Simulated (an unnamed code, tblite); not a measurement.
# The cluster Zr₂P₂: charged states by level of theory

What does removing or adding an electron cost or gain for the cluster Zr₂P₂? Each charged state is run at several levels.

Program: unnamed code, Gaussian basis. Level of theory: as each input shows. These are calculated values, not measurements.

Plan: charge +1 doublet, at the geometry of the singlet (PBE0-D4/def2-TZVP, PBE-D4/def2-TZVP, r2SCAN-D4/def2-TZVP); charge +1 doublet, relaxed (PBE0-D4/def2-TZVP, PBE-D4/def2-TZVP); charge -1 doublet, at the geometry of the singlet (PBE0-D4/def2-TZVPD, PBE-D4/def2-TZVPD, r2SCAN-D4/def2-TZVPD); the starting singlet's energies come from earlier runs.

3 further runs of the same task are left out: 3 set aside as unsound or not needed. Runs told in other sessions of the task aren't counted.

### 1 The relaxed structure

The singlet was relaxed beforehand with PBE-D4/def2-SVP. At that level it is the lowest of the isomers that a small search found.

4 atoms, charge 0, spin multiplicity 1.

Atoms are counted from 1 here; the program's logs count them from 0.

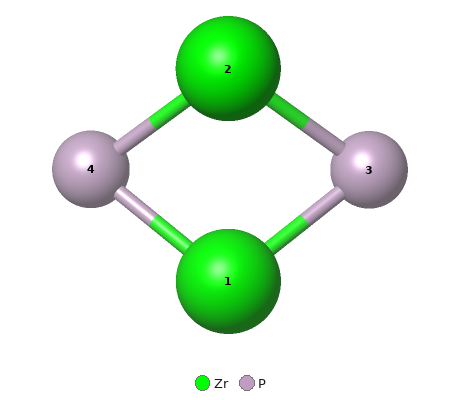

The structure; zirconium green, phosphorus pink; atoms are numbered from 1 in the order of the file.

Zr takes a core potential in the def2 sets. No spin-orbit coupling is included.

### 2 Charge +1 doublet at the fixed geometry, first pass, PBE0-D4/def2-SVP

in.yaml

```yaml
crystal:
  periodic: [false, false, false]
  atoms:
    - {symbol: Zr, position_ang: [-0.658749, 0.749854, -1.030551]}
    - {symbol: Zr, position_ang: [0.299716, -1.309811, 0.502825]}
    - {symbol: P, position_ang: [1.672244, 0.245618, -0.715217]}
    - {symbol: P, position_ang: [-1.313211, 0.314338, 1.242954]}
basis:
  gaussian: {orbitals: def2-SVP}
total_charge: 1
magnetization: {spin_polarized: true, initial_magnetization: 1}
hamiltonian: {xc: pbe0, dispersion: d4}
output: {orbitals: {seedname: orbitals}}
```

Run with:

```console
$ dft run in.yaml --threads 4 --pin off --events-out ev --progress --plain --max-ram 3916MiB
```

Standard output:

```text
Functional definition: PBE0
  name "PBE0"
  cite "Adamo & Barone, J. Chem. Phys. 110, 6158 (1999) doi:10.1063/1.478522"
  cite "Perdew, Burke & Ernzerhof, Phys. Rev. Lett. 77, 3865 (1996) doi:10.1103/PhysRevLett.77.3865"
  parent pbe
  parameter a = 0.25
  parameter kappa = 0.804
  parameter beta = 0.06672455060314922
  exchange = (1 - a)*pbe_x(kappa = kappa, mu = beta*pi^2/3) + a*exact_x
  correlation = pbe_c(beta = beta)
976 factors; integrals over basis functions are off by at most 6.5e-4 eV
mean field evaluation 1: about -21107.6098 eV, gradient 4.1e1 eV
mean field evaluation 2: about -21087.3501 eV, gradient 7.2e1 eV
mean field evaluation 4: about -21116.6440 eV, gradient 1.1e1 eV
mean field evaluation 8: about -21117.5088 eV, gradient 2.5e-1 eV
mean field evaluation 16: about -21117.5170 eV, gradient 1.1e-2 eV
mean field evaluation 32: about -21117.5170 eV, gradient 4.2e-5 eV
mean field -21117.51703262 eV, -776.0544369815 hartree, gradient 3.2e-5 eV, S^2 0.758132; 6 other end points of the search recorded, 0 dependent functions left out
reference -21117.51707956 eV, -776.0544387066 hartree; 27, 26 occupied and 71, 72 virtual orbitals, 976 factors
Total energy: -21117.69650371 eV, -776.0610324226 hartree
```

It took 6.5 s on 4 threads of Arm Neoverse V2, shared host.

HOMO -10.15 eV, LUMO -7.66 eV (over both spins); ⟨S²⟩ 0.758 (pure: 0.75).

### 3 Charge +1 doublet at the fixed geometry, PBE0-D4/def2-TZVP

start.molden holds the orbitals of an earlier run on this state, given as this run's starting guess.

in.yaml, as its differences from that of step 2:

```diff
@@ -8,3 +8,3 @@
 basis:
-  gaussian: {orbitals: def2-SVP}
+  gaussian: {orbitals: def2-TZVP, initial_orbitals: start.molden}
 total_charge: 1
@@ -12,2 +12,3 @@
 hamiltonian: {xc: pbe0, dispersion: d4}
+scf: {omitted_lower_state_checks: [starts]}
 output: {orbitals: {seedname: orbitals}}
```

Launched as before.

Standard output:

```text
Functional definition: PBE0
  name "PBE0"
  cite "Adamo & Barone, J. Chem. Phys. 110, 6158 (1999) doi:10.1063/1.478522"
  cite "Perdew, Burke & Ernzerhof, Phys. Rev. Lett. 77, 3865 (1996) doi:10.1103/PhysRevLett.77.3865"
  parent pbe
  parameter a = 0.25
  parameter kappa = 0.804
  parameter beta = 0.06672455060314922
  exchange = (1 - a)*pbe_x(kappa = kappa, mu = beta*pi^2/3) + a*exact_x
  correlation = pbe_c(beta = beta)
these checks for a lower state are left out or cut short: starts
1362 factors; their error is unknown
mean field evaluation 1: about -21123.2277 eV, gradient 7.2e1 eV
mean field evaluation 2: about -21124.4383 eV, gradient 1.8e0 eV
mean field evaluation 4: about -21124.5146 eV, gradient 7.8e-2 eV
mean field evaluation 8: about -21124.5146 eV, gradient 2.7e-5 eV
mean field -21124.51462089 eV, -776.3115936074 hartree, gradient 2.6e-5 eV, S^2 0.758982; 0 other end points of the search recorded, 0 dependent functions left out
reference -21124.51465639 eV, -776.3115949120 hartree; 27, 26 occupied and 127, 128 virtual orbitals, 1362 factors
Total energy: -21124.69408054 eV, -776.3181886280 hartree
Checks for a lower state left out: starts
```

Run time: 7 s. Hardware: 4 threads of Arm Neoverse V2, shared host; peak memory 0.55 GiB.

Report: HOMO -10.06 eV, LUMO -7.58 eV (over both spins); ⟨S²⟩ 0.759 (pure: 0.75).

### 4 Charge +1 doublet at the fixed geometry, PBE-D4/def2-TZVP

in.yaml, as its differences from that of step 3:

```diff
@@ -11,3 +11,3 @@
 magnetization: {spin_polarized: true, initial_magnetization: 1}
-hamiltonian: {xc: pbe0, dispersion: d4}
+hamiltonian: {xc: pbe, dispersion: d4}
 scf: {omitted_lower_state_checks: [starts]}
```

The command is unchanged.

Standard output:

```text
Functional definition: PBE
  name "PBE"
  cite "Perdew, Burke & Ernzerhof, Phys. Rev. Lett. 77, 3865 (1996) doi:10.1103/PhysRevLett.77.3865"
  parent pbe
  parameter kappa = 0.804
  parameter beta = 0.06672455060314922
  exchange = pbe_x(kappa = kappa, mu = beta*pi^2/3)
  correlation = pbe_c(beta = beta)
these checks for a lower state are left out or cut short: starts
1182 factors; their error is unknown
mean field evaluation 1: about -21124.8762 eV, gradient 7.2e0 eV
mean field evaluation 2: about -21125.0066 eV, gradient 2.0e-1 eV
mean field evaluation 4: about -21125.0054 eV, gradient 3.8e-2 eV
mean field evaluation 8: about -21125.0054 eV, gradient 2.2e-5 eV
mean field -21125.00536919 eV, -776.3296282749 hartree, gradient 1.9e-5 eV, S^2 0.754287; 0 other end points of the search recorded, 0 dependent functions left out
reference -21125.00541636 eV, -776.3296300081 hartree; 27, 26 occupied and 127, 128 virtual orbitals, 1182 factors
Total energy: -21125.21546838 eV, -776.3373492777 hartree
Checks for a lower state left out: starts
```

Wall time 4.2 s (4 threads of Arm Neoverse V2, shared host).

HOMO -9.30 eV, LUMO -8.41 eV (over both spins); ⟨S²⟩ 0.754 (pure: 0.75).

### 5 Charge +1 doublet at the fixed geometry, r2SCAN-D4/def2-TZVP

in.yaml, as its differences from that of step 4:

```diff
@@ -11,3 +11,3 @@
 magnetization: {spin_polarized: true, initial_magnetization: 1}
-hamiltonian: {xc: pbe, dispersion: d4}
+hamiltonian: {xc: r2scan, dispersion: d4}
 scf: {omitted_lower_state_checks: [starts]}
```

The command is unchanged.

Standard output:

```text
Functional definition: r2SCAN
  name "r2SCAN"
  cite "Furness, Kaplan, Ning, Perdew & Sun, J. Phys. Chem. Lett. 11, 8208 (2020) doi:10.1021/acs.jpclett.0c02405"
  cite "Furness, Kaplan, Ning, Perdew & Sun, J. Phys. Chem. Lett. 11, 9248 (2020) doi:10.1021/acs.jpclett.0c03077"
  parent r2scan
  parameter k0 = 0.174
  parameter k1 = 0.065
  parameter a1 = 4.9479
  exchange = r2scan_x(k0 = k0, k1 = k1, a1 = a1)
  correlation = r2scan_c
these checks for a lower state are left out or cut short: starts
1182 factors; their error is unknown
mean field evaluation 1: about -21132.1322 eV, gradient 5.0e0 eV
mean field evaluation 2: about -21132.1798 eV, gradient 8.8e-2 eV
mean field evaluation 4: about -21132.1771 eV, gradient 4.1e-3 eV
mean field evaluation 8: about -21132.1771 eV, gradient 2.1e-5 eV
mean field -21132.17705041 eV, -776.5931826983 hartree, gradient 2.1e-5 eV, S^2 0.757518; 0 other end points of the search recorded, 0 dependent functions left out
reference -21132.17707203 eV, -776.5931834929 hartree; 27, 26 occupied and 127, 128 virtual orbitals, 1182 factors
Total energy: -21132.21421059 eV, -776.5945483100 hartree
Checks for a lower state left out: starts
```

Wall time 12 s (4 threads of Arm Neoverse V2, shared host).

HOMO -9.46 eV, LUMO -8.25 eV (over both spins); ⟨S²⟩ 0.758 (pure: 0.75).

### 6 Vertical ionisation energy

Charged state less starting state, singlet to doublet; the starting state's energies are those of its earlier runs.

```
              level  vertical ionisation energy (eV)   time
   PBE-D4/def2-TZVP                            +6.13  6.6 s
r2SCAN-D4/def2-TZVP                            +5.97   18 s
  PBE0-D4/def2-TZVP                            +5.99   11 s
```

Times add the two runs; a level without a time comes out of a correlated run.

Beside −ε(HOMO) of the starting state:

```
              level  −ε(HOMO) (eV)  by difference (eV)  mismatch (eV)
   PBE-D4/def2-TZVP           3.93                6.13          -2.20
r2SCAN-D4/def2-TZVP           3.98                5.97          -1.99
  PBE0-D4/def2-TZVP           4.57                5.99          -1.42
```

### 7 Relaxing the charge +1 doublet

in.yaml, as its differences from that of step 5:

```diff
@@ -8,7 +8,8 @@
 basis:
-  gaussian: {orbitals: def2-TZVP, initial_orbitals: start.molden}
+  gaussian: {orbitals: def2-SVP}
 total_charge: 1
 magnetization: {spin_polarized: true, initial_magnetization: 1}
-hamiltonian: {xc: r2scan, dispersion: d4}
+hamiltonian: {xc: pbe, dispersion: d4}
 scf: {omitted_lower_state_checks: [starts]}
 output: {orbitals: {seedname: orbitals}}
+relax: {f_tol: 0.02, max_steps: 100}
```

Launched as before.

Standard output, cut to the lines that bear on the results:

```text
Functional definition: PBE
  name "PBE"
  cite "Perdew, Burke & Ernzerhof, Phys. Rev. Lett. 77, 3865 (1996) doi:10.1103/PhysRevLett.77.3865"
  parent pbe
[...]
970 factors; their error is unknown
[...]
mean field -21117.97217324 eV, -776.0711630908 hartree, gradient 1.1e-5 eV, S^2 0.753862; 0 other end points of the search recorded, 0 dependent functions left out
[...]
reference -21117.97223425 eV, -776.0711653330 hartree; 27, 26 occupied and 71, 72 virtual orbitals, 970 factors
relax step   1: F+E_penalty+E_count = -21118.18222526 eV  Δ(F+E_penalty+E_count) = +0.000e0 eV  max|allowed force component| = 1.118e0 eV/Å  Δτ_max = 0.0000 Å  (41 SCF iters, accepted)
[...]
relax step   4: F+E_penalty+E_count = -21118.39535831 eV  Δ(F+E_penalty+E_count) = -5.642e-2 eV  max|allowed force component| = 4.158e-2 eV/Å  Δτ_max = 0.0485 Å  (40 SCF iters, accepted)
[...]
relax step   5: F+E_penalty+E_count = -21118.39582027 eV  Δ(F+E_penalty+E_count) = -4.620e-4 eV  max|allowed force component| = 1.437e-2 eV/Å  Δτ_max = 0.0093 Å  (38 SCF iters, accepted)
[...]
970 factors; their error is unknown
[...]
mean field -21118.18378487 eV, -776.0789396749 hartree, gradient 2.2e-5 eV, S^2 0.753533; 0 other end points of the search recorded, 0 dependent functions left out
[...]
reference -21118.18384504 eV, -776.0789418860 hartree; 27, 26 occupied and 71, 72 virtual orbitals, 970 factors
Total energy: -21118.39588043 eV, -776.0867340431 hartree
Atom 0 at    -0.649098     0.919016    -1.021827 Å, force     0.007153    -0.009150     0.011207 eV/Å
Atom 1 at     0.392445    -1.319298     0.644587 Å, force    -0.003808     0.014367    -0.006290 eV/Å
Atom 2 at     1.590417     0.166506    -0.770387 Å, force    -0.008941    -0.002434     0.002302 eV/Å
Atom 3 at    -1.333764     0.233775     1.147638 Å, force     0.005596    -0.002782    -0.007219 eV/Å
Dipole moment:    -0.247476    -0.385973    -0.363759 e Å
Checks for a lower state left out: starts
```

It took 17 s on 4 threads of Arm Neoverse V2, shared host.

Along the way:

```
step  energy from step 1 (eV)  largest force component (eV/Å)
   1                   0.0000                          1.1176
   2                  -0.1119                          1.1882
   3                  -0.1567                          0.8944
   4                  -0.2131                          0.0416
   5                  -0.2136                          0.0144
```

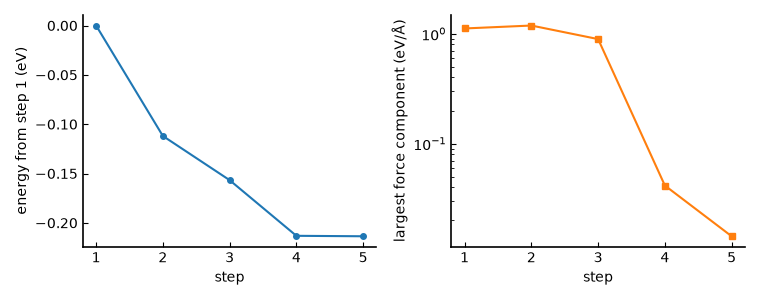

Energy and largest force along the relaxation.

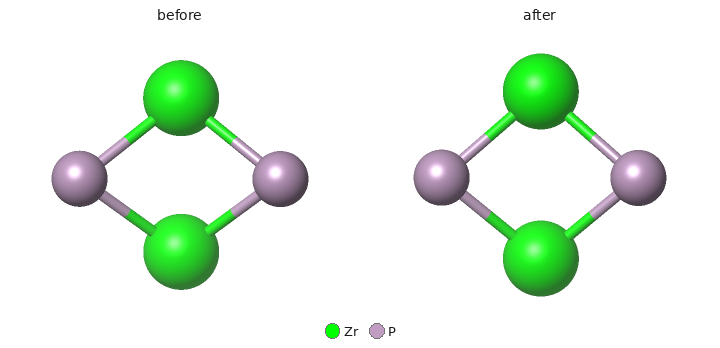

Before and after, at one scale.

Distances of close pairs at the start and the end, largest changes first:

```
   bond  before (Å)  after (Å)  change (Å)
Zr1–Zr2       2.741      2.979      +0.238
 Zr1–P3       2.406      2.376      -0.030
 Zr2–P4       2.406      2.376      -0.030
 Zr2–P3       2.406      2.376      -0.030
 Zr1–P4       2.406      2.376      -0.030
```

[end of part 1 of 2]
